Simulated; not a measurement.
# Neighbours in EuFe₂As₂, shell by shell

EuFe₂As₂ (space group I4/mmm, No. 139), a = 3.971 Å and c = 10.780 Å. This is the relaxed structure, by PBE.

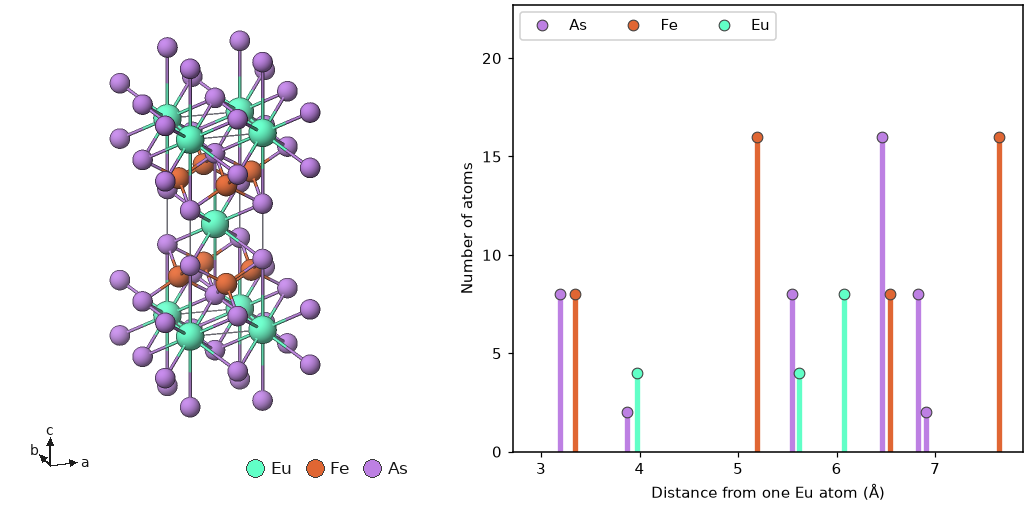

Counting outward from one Eu, the atoms come in shells: 8 As at 3.19 Å, 8 Fe at 3.35 Å, 2 As at 3.87 Å and 4 Eu at 3.97 Å. These are the distances at which a pair distribution function of the crystal peaks. The nearest other Eu atoms lie 3.97 Å away, 1.24 times as far as the first shell.

| distance (Å) | element | atoms |
| --- | --- | --- |
| 3.191 | As | 8 |
| 3.347 | Fe | 8 |
| 3.875 | As | 2 |
| 3.971 | Eu | 4 |
| 5.194 | Fe | 16 |
| 5.548 | As | 8 |
| 5.616 | Eu | 4 |
| 6.077 | Eu | 8 |
| 6.459 | As | 16 |
| 6.538 | Fe | 8 |
| 6.823 | As | 8 |
| 6.905 | As | 2 |
| 7.650 | Fe | 16 |

Cost of the run (cell relaxation, PBE, spin-polarised, EuFe2As2, 5 atoms, k-mesh 8×8×8, cutoff 420 eV): 1.8 min of wall time on 8 threads of Arm Neoverse V2, shared host.
